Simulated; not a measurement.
**Al$_{18}$Cl: geometry relaxation (part 1 of 2)**

The run: geometry relaxation of Al$_{18}$Cl (slab, 19 atoms in the cell). Method and program: DFT, revPBE, plane waves, PAW, PAW set soft_1, no spin polarisation.

The structure derives from a Materials Project entry. The input holds or restrains some coordinates. Forces given for the steps count only the free coordinates.

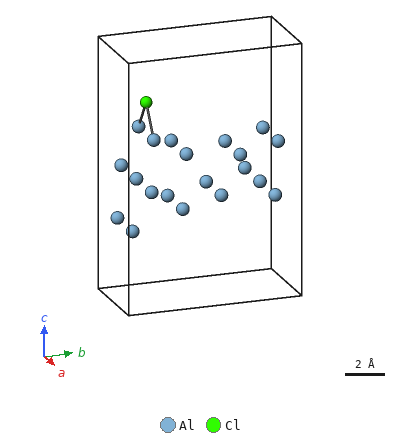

Figure 1. The input geometry (ball-and-stick view of the cell of the calculation, with the vacuum cut short, seen slightly off an axis). An atom can appear more than once, as a periodic image.

## Input
```yaml
crystal:
  lattice:
    - [5.7070863106, 0.0, 0.0]
    - [-1.4267715776, 9.7014842373, 0.0]
    - [0.0, 0.0, 20.2903703737]
  atoms:
    - { symbol: Al, position: [0.2662216041, 0.0648864163, 0.1971378504] }
    - { symbol: Al, position: [0.7662216041, 0.0648864163, 0.1971378504] }
    - { symbol: Al, position: [0.3354806058, 0.3419224231, 0.2462112385] }
    - { symbol: Al, position: [0.8354806058, 0.3419224231, 0.2462112385] }
    - { symbol: Al, position: [0.1493324061, 0.5973296244, 0.2560259161] }
    - { symbol: Al, position: [0.6493324061, 0.5973296244, 0.2560259161] }
    - { symbol: Al, position: [0.4631842064, 0.8527368258, 0.2658405937] }
    - { symbol: Al, position: [0.9631842064, 0.8527368258, 0.2658405937] }
    - { symbol: Al, position: [0.0319772082, 0.1277109169, 0.3154271774] }
    - { symbol: Al, position: [0.5319772082, 0.1277109169, 0.3154271774] }
    - { symbol: Al, position: [0.0997917589, 0.4042231282, 0.3707799909] }
    - { symbol: Al, position: [0.5997917589, 0.4042231282, 0.3707799909] }
    - { symbol: Al, position: [0.4144000551, 0.6596656488, 0.3785021751] }
    - { symbol: Al, position: [0.9144000551, 0.6596656488, 0.3785021751] }
    - { symbol: Al, position: [0.2263076936, 0.9110819241, 0.3874246331] }
    - { symbol: Al, position: [0.7263076936, 0.9110819241, 0.3874246331] }
    - { symbol: Al, position: [0.2962427208, 0.1814071987, 0.43322868] }
    - { symbol: Al, position: [0.7962427208, 0.1814071987, 0.43322868] }
    - { symbol: Cl, position: [0.5462427208, 0.1814071987, 0.5144962082] }
kpoints:
  mp_grid: { grid: [5, 3, 1] }
hamiltonian:
  xc: revpbe
  pseudopotentials: { kind: paw, paw: { folder: soft_1 } }
scf:
  occupations: { method: gaussian, width: 0.1 }
  algorithm: density_mixing
output:
  forces: true
  eigenvalues: true
relax:
  adjacent_minimum: "off"
  f_tol: 0.025
  max_steps: 16
  constraints:
    - { sites: [0, 1, 2, 3, 4, 5, 6, 7, 8, 9, 10, 11, 12, 13, 14, 15, 16, 17] }
    - { sites: [18], fix: xy }
efield:
  axis: 3
  dipole_correction: true
  ramp_width: 0.04
```

Machine: 2 threads of Intel Xeon (Granite Rapids), 32 GiB of memory available, shared host.

Run as:
```bash
dft run input.yaml --threads 2 --pin off --max-ram 6144MiB --backend cpu --events-out ev --progress --plain --runs-dir out
```

## What the program printed
```
Engine: dft, x86_64-unknown-linux-gnu
Pseudopotentials: kind: paw
Pseudopotential: Al, paw, valence charge 3, recommended cutoff 420 eV (normal), [file]
Pseudopotential: Cl, paw, valence charge 7, recommended cutoff 420 eV (normal), [file]
Functional definition: revPBE
  parameter kappa = 1.245
  parameter beta = 0.06672455060314922
  exchange = pbe_x(kappa = kappa, mu = beta*pi^2/3)
  correlation = pbe_c(beta = beta)
Crystal: 19 atoms, lattice volume = 1123.421 Å³
Basis set: ecut = 420 eV, 22011 PW (Γ), exchange–correlation on 80×144×288 points (8 copies of the dense FFT grid, shifted against one another)
Bands: 50, of which v1, the nominal top of the filled ones, is band 31 counted from 1 (30 counted from 0)
Symmetry: 1 space group operations
Space group: P1 (ITA 1), of the structure as read, at distance tolerance 1.0e-4 Å
k-points: 8 of 15 (time reversal used)
Non-local potential: Al, projectors of the file, l = 0: 2, l = 1: 2, l = 2: 1
Non-local potential: Cl, projectors of the file, l = 0: 2, l = 1: 2, l = 2: 1
PAW form: soft (Blöchl's): semilocal exchange-correlation on the pseudo side does not see the compensation charge
PAW frozen core: Al, regenerated for the run's functional, and the local potential with it (the file was generated under x = pbe(κ = 0.804, μ = 0.2195149727645171), c = pbe(β = 0.06672455060314922))
PAW frozen core: Cl, regenerated for the run's functional, and the local potential with it (the file was generated under x = pbe(κ = 0.804, μ = 0.2195149727645171), c = pbe(β = 0.06672455060314922))
PAW one-centre angular grid: Al, 110 points (default); XC on 64 Gauss nodes
PAW one-centre angular grid: Cl, 110 points (default); XC on 64 Gauss nodes
Initial density: superposition of atomic densities (neutral atoms: chi_scale 0, normalization atom)
Initial wavefunctions: pseudopotential atomic-orbital guess
Functional: x = revpbe(κ = 1.245, μ = 0.2195149727645171), c = pbe(β = 0.06672455060314922)
SCF iter   1: F=—  HF=-10794.353906 eV  |F-HF|=—  |Δ(HF+E_count)|=         —  Δρ=1.60e-2  dr2=1.41e1  ethr=3.10e-3  p=0.000 e·Å  D=8.84e-8 V/Å  ΔV_dip=-0.00 eV  dr2_dipole=3.72e-3  V_vac-E_F(+/−)=6.03/6.03 eV  ⟨swp⟩=8.4  Hψ=2378  notcnv=0  defer=1
efield: sawtooth ramp at fractional position 0.8358 (placed from the atoms, in the widest stretch of the axis that holds none; the zero of the levels goes with the place), width 0.0400; the density the first Hamiltonian is built on has a dipole p = 0.000 e·Å; the dipole correction subtracts the counter field D = 8.84e-8 V/Å, which shifts the + side's vacuum level by -0.00 eV against the − side's; the planar-averaged density in the ramp window peaks in size at 1.2e-7 e/Å³
preconditioner: auto → LDOS  [metal: Δε(μ)=0.113 eV  Ē_g=6.296 eV  σ=0.100 eV  W_gap=0.48  n_scr=98 (ndim 8)  ℏωp=8.5 eV  f_vac=0.538  D(μ)=5.59/eV (n_scr^D=16)  β→1.0]
SCF iter   2: F=—  HF=-10792.310338 eV  |F-HF|=—  |Δ(HF+E_count)|=    2.04e0  Δρ=9.91e-3  dr2=5.42e0  ethr=3.10e-3  p=0.245 e·Å  D=3.95e-2 V/Å  ΔV_dip=-0.80 eV  dr2_dipole=4.33e-7  V_vac-E_F(+/−)=2.98/3.78 eV  ⟨swp⟩=4.5  Hψ=1052  notcnv=0  defer=79
SCF iter   3: F=—  HF=-10791.437870 eV  |F-HF|=—  |Δ(HF+E_count)|=   8.72e-1  Δρ=1.96e-3  dr2=1.37e-1  ethr=3.10e-3  p=0.108 e·Å  D=1.73e-2 V/Å  ΔV_dip=-0.35 eV  dr2_dipole=1.86e-4  V_vac-E_F(+/−)=4.05/4.40 eV  ⟨swp⟩=3.0  Hψ=828  notcnv=0  defer=88
SCF iter   4: F=—  HF=-10791.422390 eV  |F-HF|=—  |Δ(HF+E_count)|=   1.55e-2  Δρ=5.80e-4  dr2=8.16e-3  ethr=2.24e-4  p=0.107 e·Å  D=1.72e-2 V/Å  ΔV_dip=-0.35 eV  dr2_dipole=9.46e-5  V_vac-E_F(+/−)=3.85/4.20 eV  ⟨swp⟩=2.0  Hψ=600  notcnv=0  defer=88
SCF iter   5: F=—  HF=-10791.423214 eV  |F-HF|=—  |Δ(HF+E_count)|=   8.24e-4  Δρ=2.07e-4  dr2=1.10e-3  ethr=1.34e-5  p=0.099 e·Å  D=1.60e-2 V/Å  ΔV_dip=-0.32 eV  dr2_dipole=4.83e-5  V_vac-E_F(+/−)=3.83/4.16 eV  ⟨swp⟩=2.2  Hψ=637  notcnv=0  defer=88
SCF iter   6: F=—  HF=-10791.423450 eV  |F-HF|=—  |Δ(HF+E_count)|=   2.36e-4  Δρ=7.73e-5  dr2=1.56e-4  ethr=1.81e-6  p=0.100 e·Å  D=1.61e-2 V/Å  ΔV_dip=-0.33 eV  dr2_dipole=6.56e-8  V_vac-E_F(+/−)=3.82/4.14 eV  ⟨swp⟩=2.0  Hψ=563  notcnv=0  defer=88
SCF iter   7: F=-10791.423443 eV  HF=-10791.423444 eV  |F-HF|=5.56e-7  |Δ(HF+E_count)|=   5.85e-6  Δρ=2.43e-5  dr2=1.56e-5  ethr=2.56e-8  p=0.098 e·Å  D=1.58e-2 V/Å  ΔV_dip=-0.32 eV  dr2_dipole=7.90e-7  V_vac-E_F(+/−)=3.82/4.14 eV  ⟨swp⟩=30.9  Hψ=3918  notcnv=0
SCF 1 converged in 7 iterations: F = -10791.423443 eV  dr2 = 1.56e-5
  greatest PAW one-centre occupation: 0.912 electrons in one spin orbital (limit 2), on the Cl atom at site 18 (counted from 0), in its partial waves of l = 0
relax step   1: F+E_penalty+E_count = -10791.42344323 eV  Δ(F+E_penalty+E_count) = +0.000e0 eV  max|allowed force component| = 2.867e0 eV/Å  Δτ_max = 0.0000 Å  (7 SCF iters, dr2 threshold 1.56e-5 eV, accepted)
Initial density: handed on by an earlier stage of this run
Initial wavefunctions: those handed on with the density
iter 1 solved again at ethr=1.42e-4 eV; its pass at ethr=3.10e-3 eV (dr2=8.68e-2 eV) is discarded
SCF iter   1: F=—  HF=-10791.713644 eV  |F-HF|=—  |Δ(HF+E_count)|=         —  Δρ=1.72e-3  dr2=8.95e-2  ethr=1.42e-4  p=0.098 e·Å  D=1.58e-2 V/Å  ΔV_dip=-0.32 eV  dr2_dipole=1.30e-2  V_vac-E_F(+/−)=3.83/4.15 eV  ⟨swp⟩=2.0  Hψ=1332  notcnv=0  defer=83
efield: sawtooth ramp at fractional position 0.8358 (handed on by an earlier solve), width 0.0400; the density the first Hamiltonian is built on has a dipole p = 0.098 e·Å; the dipole correction subtracts the counter field D = 1.58e-2 V/Å, which shifts the + side's vacuum level by -0.32 eV against the − side's; the planar-averaged density in the ramp window peaks in size at 6.7e-7 e/Å³
preconditioner: auto → LDOS  [metal: Δε(μ)=0.021 eV  Ē_g=6.134 eV  σ=0.100 eV  W_gap=0.12  n_scr=98 (ndim 8)  ℏωp=8.5 eV  f_vac=0.563  D(μ)=11.99/eV (n_scr^D=50)  β→1.0]
SCF iter   2: F=—  HF=-10791.696777 eV  |F-HF|=—  |Δ(HF+E_count)|=   1.69e-2  Δρ=8.82e-4  dr2=1.68e-2  ethr=1.42e-4  p=0.035 e·Å  D=5.64e-3 V/Å  ΔV_dip=-0.11 eV  dr2_dipole=7.22e-5  V_vac-E_F(+/−)=4.04/4.16 eV  ⟨swp⟩=2.2  Hψ=561  notcnv=0  defer=83
SCF iter   3: F=—  HF=-10791.692589 eV  |F-HF|=—  |Δ(HF+E_count)|=   4.19e-3  Δρ=4.14e-4  dr2=3.40e-3  ethr=2.75e-5  p=0.046 e·Å  D=7.42e-3 V/Å  ΔV_dip=-0.15 eV  dr2_dipole=1.54e-4  V_vac-E_F(+/−)=4.00/4.15 eV  ⟨swp⟩=3.1  Hψ=713  notcnv=0  defer=83
SCF iter   4: F=—  HF=-10791.691686 eV  |F-HF|=—  |Δ(HF+E_count)|=   9.03e-4  Δρ=1.01e-4  dr2=2.36e-4  ethr=5.57e-6  p=0.039 e·Å  D=6.21e-3 V/Å  ΔV_dip=-0.13 eV  dr2_dipole=6.98e-6  V_vac-E_F(+/−)=4.03/4.15 eV  ⟨swp⟩=2.2  Hψ=575  notcnv=0  defer=83
SCF iter   5: F=-10791.691657 eV  HF=-10791.691659 eV  |F-HF|=1.11e-6  |Δ(HF+E_count)|=   2.77e-5  Δρ=2.07e-5  dr2=9.52e-6  ethr=1.64e-7  p=0.037 e·Å  D=5.94e-3 V/Å  ΔV_dip=-0.12 eV  dr2_dipole=3.22e-7  V_vac-E_F(+/−)=4.03/4.15 eV  ⟨swp⟩=22.4  Hψ=3228  notcnv=0
SCF 2 converged in 5 iterations: F = -10791.691657 eV  dr2 = 9.52e-6
  greatest PAW one-centre occupation: 0.911 electrons in one spin orbital (limit 2), on the Cl atom at site 18 (counted from 0), in its partial waves of l = 0
relax step   2: F+E_penalty+E_count = -10791.69165739 eV  Δ(F+E_penalty+E_count) = -2.682e-1 eV  max|allowed force component| = 1.379e0 eV/Å  Δτ_max = 0.1288 Å  (5 SCF iters, dr2 threshold 1.00e-4 eV, accepted)
SCF iter   1: F=—  HF=-10791.840651 eV  |F-HF|=—  |Δ(HF+E_count)|=         —  Δρ=2.07e-3  dr2=1.58e-1  ethr=2.23e-3  p=0.037 e·Å  D=5.94e-3 V/Å  ΔV_dip=-0.12 eV  dr2_dipole=2.73e-2  V_vac-E_F(+/−)=4.05/4.17 eV  ⟨swp⟩=3.6  Hψ=918  notcnv=0  defer=83
efield: sawtooth ramp at fractional position 0.8358 (handed on by an earlier solve), width 0.0400; the density the first Hamiltonian is built on has a dipole p = 0.037 e·Å; the dipole correction subtracts the counter field D = 5.94e-3 V/Å, which shifts the + side's vacuum level by -0.12 eV against the − side's; the planar-averaged density in the ramp window peaks in size at 6.7e-7 e/Å³
preconditioner: auto → LDOS  [metal: Δε(μ)=0.022 eV  Ē_g=6.074 eV  σ=0.100 eV  W_gap=0.12  n_scr=98 (ndim 8)  ℏωp=8.5 eV  f_vac=0.561  D(μ)=11.98/eV (n_scr^D=50)  β→1.0]
SCF iter   2: F=—  HF=-10791.808789 eV  |F-HF|=—  |Δ(HF+E_count)|=   3.19e-2  Δρ=1.08e-3  dr2=2.60e-2  ethr=2.59e-4  p=-0.057 e·Å  D=-9.22e-3 V/Å  ΔV_dip=0.19 eV  dr2_dipole=2.59e-4  V_vac-E_F(+/−)=4.36/4.17 eV  ⟨swp⟩=2.1  Hψ=712  notcnv=0  defer=83
SCF iter   3: F=—  HF=-10791.803427 eV  |F-HF|=—  |Δ(HF+E_count)|=   5.36e-3  Δρ=5.64e-4  dr2=6.18e-3  ethr=4.27e-5  p=-0.044 e·Å  D=-7.15e-3 V/Å  ΔV_dip=0.15 eV  dr2_dipole=2.11e-4  V_vac-E_F(+/−)=4.31/4.17 eV  ⟨swp⟩=3.1  Hψ=632  notcnv=0  defer=83
SCF iter   4: F=—  HF=-10791.801744 eV  |F-HF|=—  |Δ(HF+E_count)|=   1.68e-3  Δρ=1.48e-4  dr2=4.73e-4  ethr=1.01e-5  p=-0.054 e·Å  D=-8.63e-3 V/Å  ΔV_dip=0.18 eV  dr2_dipole=1.11e-5  V_vac-E_F(+/−)=4.34/4.17 eV  ⟨swp⟩=2.0  Hψ=557  notcnv=0  defer=83
SCF iter   5: F=-10791.801675 eV  HF=-10791.801681 eV  |F-HF|=5.83e-6  |Δ(HF+E_count)|=   6.34e-5  Δρ=3.12e-5  dr2=2.09e-5  ethr=1.64e-7  p=-0.055 e·Å  D=-8.93e-3 V/Å  ΔV_dip=0.18 eV  dr2_dipole=5.16e-7  V_vac-E_F(+/−)=4.35/4.17 eV  ⟨swp⟩=21.5  Hψ=3264  notcnv=0
SCF 3 converged in 5 iterations: F = -10791.801675 eV  dr2 = 2.09e-5
  greatest PAW one-centre occupation: 0.910 electrons in one spin orbital (limit 2), on the Cl atom at site 18 (counted from 0), in its partial waves of l = 0
relax step   3: F+E_penalty+E_count = -10791.80167490 eV  Δ(F+E_penalty+E_count) = -1.100e-1 eV  max|allowed force component| = 1.031e-1 eV/Å  Δτ_max = 0.1586 Å  (5 SCF iters, dr2 threshold 1.00e-4 eV, accepted)
SCF iter   1: F=—  HF=-10791.802898 eV  |F-HF|=—  |Δ(HF+E_count)|=         —  Δρ=2.55e-4  dr2=2.56e-3  ethr=3.62e-5  p=-0.055 e·Å  D=-8.93e-3 V/Å  ΔV_dip=0.18 eV  dr2_dipole=4.76e-4  V_vac-E_F(+/−)=4.35/4.17 eV  ⟨swp⟩=2.1  Hψ=697  notcnv=0  defer=16
efield: sawtooth ramp at fractional position 0.8358 (handed on by an earlier solve), width 0.0400; the density the first Hamiltonian is built on has a dipole p = -0.055 e·Å; the dipole correction subtracts the counter field D = -8.93e-3 V/Å, which shifts the + side's vacuum level by +0.18 eV against the − side's; the planar-averaged density in the ramp window peaks in size at 6.7e-7 e/Å³
preconditioner: auto → LDOS  [metal: Δε(μ)=0.011 eV  Ē_g=6.040 eV  σ=0.100 eV  W_gap=0.06  n_scr=98 (ndim 8)  ℏωp=8.5 eV  f_vac=0.561  D(μ)=12.22/eV (n_scr^D=58)  β→1.0]
SCF iter   2: F=—  HF=-10791.802465 eV  |F-HF|=—  |Δ(HF+E_count)|=   4.33e-4  Δρ=1.59e-4  dr2=5.58e-4  ethr=4.20e-6  p=-0.069 e·Å  D=-1.11e-2 V/Å  ΔV_dip=0.22 eV  dr2_dipole=2.94e-6  V_vac-E_F(+/−)=4.40/4.17 eV  ⟨swp⟩=2.1  Hψ=704  notcnv=0  defer=17
SCF iter   3: F=—  HF=-10791.802452 eV  |F-HF|=—  |Δ(HF+E_count)|=   1.32e-5  Δρ=7.76e-5  dr2=1.17e-4  ethr=9.14e-7  p=-0.066 e·Å  D=-1.07e-2 V/Å  ΔV_dip=0.22 eV  dr2_dipole=5.02e-6  V_vac-E_F(+/−)=4.39/4.17 eV  ⟨swp⟩=3.0  Hψ=606  notcnv=0  defer=17
SCF iter   4: F=—  HF=-10791.802424 eV  |F-HF|=—  |Δ(HF+E_count)|=   2.83e-5  Δρ=2.06e-5  dr2=9.58e-6  ethr=1.92e-7  p=-0.068 e·Å  D=-1.09e-2 V/Å  ΔV_dip=0.22 eV  dr2_dipole=3.97e-7  V_vac-E_F(+/−)=4.39/4.17 eV  ⟨swp⟩=2.1  Hψ=525  notcnv=0  defer=17
SCF iter   5: F=-10791.802423 eV  HF=-10791.802423 eV  |F-HF|=4.83e-8  |Δ(HF+E_count)|=   4.90e-7  Δρ=4.23e-6  dr2=4.09e-7  ethr=1.09e-9  p=-0.068 e·Å  D=-1.10e-2 V/Å  ΔV_dip=0.22 eV  dr2_dipole=8.79e-9  V_vac-E_F(+/−)=4.40/4.17 eV  ⟨swp⟩=16.0  Hψ=2797  notcnv=0
SCF 4 converged in 5 iterations: F = -10791.802423 eV  dr2 = 4.09e-7
relax step   4: F+E_penalty+E_count = -10791.80242340 eV  Δ(F+E_penalty+E_count) = -7.485e-4 eV  max|allowed force component| = 1.885e-2 eV/Å  Δτ_max = 0.0187 Å  (5 SCF iters, dr2 threshold 6.64e-7 eV, accepted)
iter 1 solved again at ethr=6.83e-10 eV; its pass at ethr=3.10e-3 eV (dr2=4.17e-7 eV) is discarded
SCF iter   1: F=—  HF=-10791.802338 eV  |F-HF|=—  |Δ(HF+E_count)|=         —  Δρ=4.38e-6  dr2=4.19e-7  ethr=6.83e-10  p=-0.068 e·Å  D=-1.10e-2 V/Å  ΔV_dip=0.22 eV  dr2_dipole=7.19e-9  V_vac-E_F(+/−)=4.40/4.17 eV  ⟨swp⟩=1.0  Hψ=992  notcnv=0
efield: sawtooth ramp at fractional position 0.8358 (handed on by an earlier solve), width 0.0400; the density the first Hamiltonian is built on has a dipole p = -0.068 e·Å; the dipole correction subtracts the counter field D = -1.10e-2 V/Å, which shifts the + side's vacuum level by +0.22 eV against the − side's; the planar-averaged density in the ramp window peaks in size at 6.5e-7 e/Å³
preconditioner: auto → LDOS  [metal: Δε(μ)=0.014 eV  Ē_g=6.037 eV  σ=0.100 eV  W_gap=0.08  n_scr=98 (ndim 8)  ℏωp=8.5 eV  f_vac=0.561  D(μ)=12.24/eV (n_scr^D=58)  β→1.0]
SCF iter   2: F=—  HF=-10791.802424 eV  |F-HF|=—  |Δ(HF+E_count)|=   8.56e-5  Δρ=3.81e-6  dr2=2.99e-7  ethr=6.83e-10  p=-0.068 e·Å  D=-1.10e-2 V/Å  ΔV_dip=0.22 eV  dr2_dipole=1.23e-9  V_vac-E_F(+/−)=4.40/4.17 eV  ⟨swp⟩=3.0  Hψ=608  notcnv=0
SCF iter   3: F=-10791.802424 eV  HF=-10791.802424 eV  |F-HF|=1.81e-8  |Δ(HF+E_count)|=   2.67e-8  Δρ=1.02e-6  dr2=2.50e-8  ethr=1.64e-10  p=-0.068 e·Å  D=-1.10e-2 V/Å  ΔV_dip=0.22 eV  dr2_dipole=1.09e-11  V_vac-E_F(+/−)=4.40/4.17 eV  ⟨swp⟩=5.6  Hψ=1699  notcnv=0
SCF 5 converged in 3 iterations: F = -10791.802424 eV  dr2 = 2.50e-8
relax step   5: F+E_penalty+E_count = -10791.80242359 eV  Δ(F+E_penalty+E_count) = -1.870e-7 eV  max|allowed force component| = 1.925e-2 eV/Å  Δτ_max = 0.0000 Å  (3 SCF iters, accepted)
```

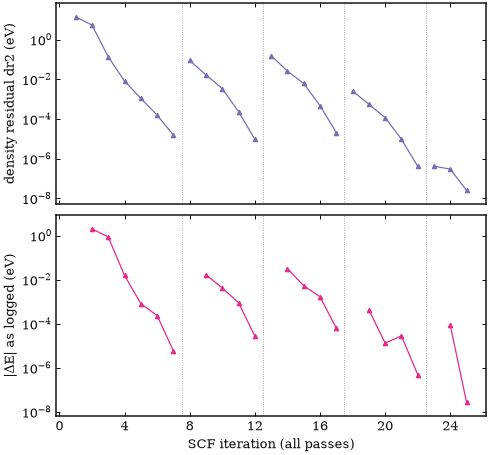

Figure 2. Convergence of the self-consistent field: density residual dr2 and size of the energy change against the SCF iteration. The dotted lines part the SCF passes of the relaxation: geometry steps, rejected trials and re-solves on a re-selected basis. The 5 passes take 3 to 7 iterations each, 25 in all.

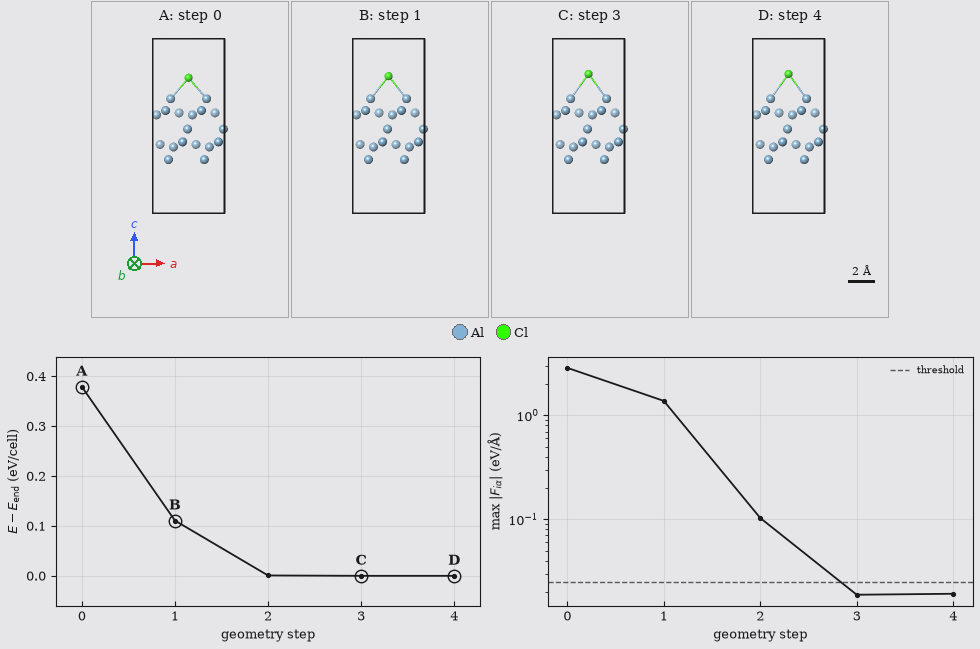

Figure 3. Frames of the restrained relaxation (ball-and-stick view of the cell of the calculation, with the vacuum cut short (origin shifted), along the b axis) above the curves, on which the letters mark them (the first geometry is step 0 here and step 1 in the log).

The run behind this (19 atoms in its input) took 82 s on 2 threads of Intel Xeon 6975P-C (Granite Rapids). The machine was shared, so the time is rough. The program was a development build.
